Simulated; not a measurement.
# EuZn₂Si₂: which moments are parallel?

EuZn₂Si₂, tetragonal, space group I4/mmm (No. 139). Collinear spins, LDA. Red arrows stand for moments up, blue ones for moments down; the arrows' direction in space is only a way to draw them. Other atoms are drawn small. Thin lines mark a cell that repeats in the calculation.

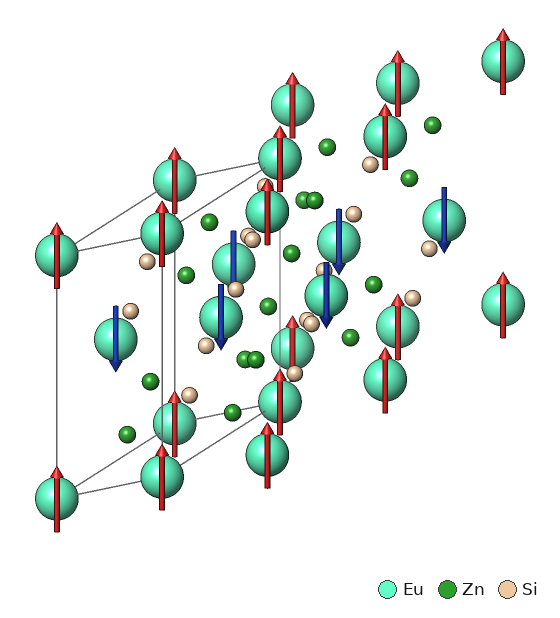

The Eu atoms carry 6.71 μB each, as the program attributes them to the atoms. Counted once each, as many moments point up as down, so the order is antiferromagnetic; the picture shows some atoms more than once. Seen from any one Eu atom, of the 4 Eu at 4.24 Å, 2 are parallel and 2 antiparallel; of the 8 Eu at 5.89 Å, 4 are parallel and 4 antiparallel; all four Eu at 6.00 Å are antiparallel. One run doesn't tell whether another order has a lower energy.

Run time: 97 s on 4 threads of Arm Neoverse V2, shared host (SCF, LDA, spin-polarised, EuZn2Si2, 10 atoms, k-mesh 12×6×12, cutoff 420 eV).
